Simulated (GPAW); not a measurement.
CdI2 (P-3m1): how ε∞ follows the gap

The empty bands of CdI2 (P-3m1) are shifted up rigidly by Δ, and ε∞ along x is computed for each shift. x, y and z are the Cartesian axes of the input cell.

Symmetry: P-3m1, No. 164, trigonal system. The conventional cell has a = 4.244 Å, b = 4.244 Å, c = 6.859 Å, α = 90.00°, β = 90.00°, γ = 120.00°. I on site d is surrounded by 3 Cd at 2.99 Å. Around Cd on site a lie 6 I at 2.99 Å.

Method: GPAW 26.7.0, PBE, RPA, k-mesh 9×9×5, local fields up to 50 eV, Lorentzian half width 0.15 eV.

Launch of the response step: `OMP_NUM_THREADS=1 python df.py`. The series took 14.2 min in all, its band step included, on 1 thread of Arm Neoverse V1 (shared host).

| Δ (eV) | ε∞ along x |
| --- | --- |
| 0.00 | 5.179 |
| 0.40 | 4.911 |
| 0.80 | ? |
| 1.20 | 4.478 |
| 1.60 | 4.299 |
| 2.00 | 4.140 |

With one effective transition at E₀ and fixed dipole strength, ε∞ − 1 = A/(E₀ + Δ), so 1/(ε∞ − 1) is linear in Δ.

Working, on the rows shown:

| x = Δ (eV) | y = 1/(ε∞ − 1) |
| --- | --- |
| 0 | 0.239292 |
| 0.4 | 0.255689 |
| 1.2 | 0.287522 |
| 1.6 | 0.303122 |
| 2 | 0.318471 |

Means: x̄ = 1.04, ȳ = 0.28082. Σ(x − x̄)(y − ȳ) = 0.109, Σ(x − x̄)² = 2.752. Slope = 0.109 / 2.752 = 0.0396; intercept = ȳ − slope · x̄ = 0.23963. Turned back into ε∞ along x, the line misses the rows shown by at most 0.006.

Task: Predict the last column of the withheld row from the fit.

Result: At x = 0.8 the line gives y = 0.27132, that is 4.686. The run gave 4.680, so the interpolation is off by 0.0058, 0.6 % of the range in the table.

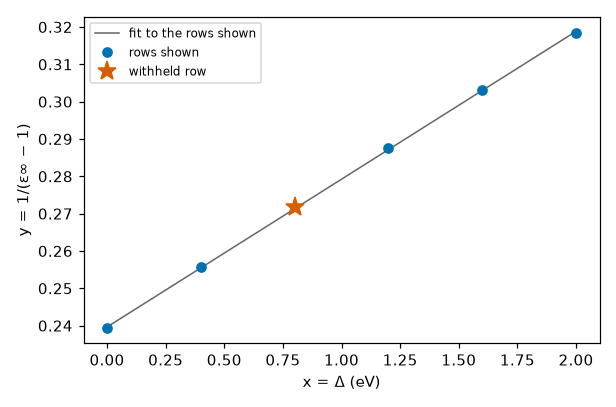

Refitted with all rows, the slope is 0.03957 and the intercept 0.23974. These give E₀ = intercept/slope = 6.1 eV, far above the least direct gap of 2.64 eV: most of the screening comes from transitions well over the edge. Over the first step ε∞ falls by 13 % per eV. The cell comes from an older database entry, whose edges can be off by a per cent or so. Excitons are left out; PBE gaps are as a rule too small. The values come from a sum over the points of one k-mesh and carry its error, which grows as the direct gap shrinks. Spin-orbit coupling is left out.
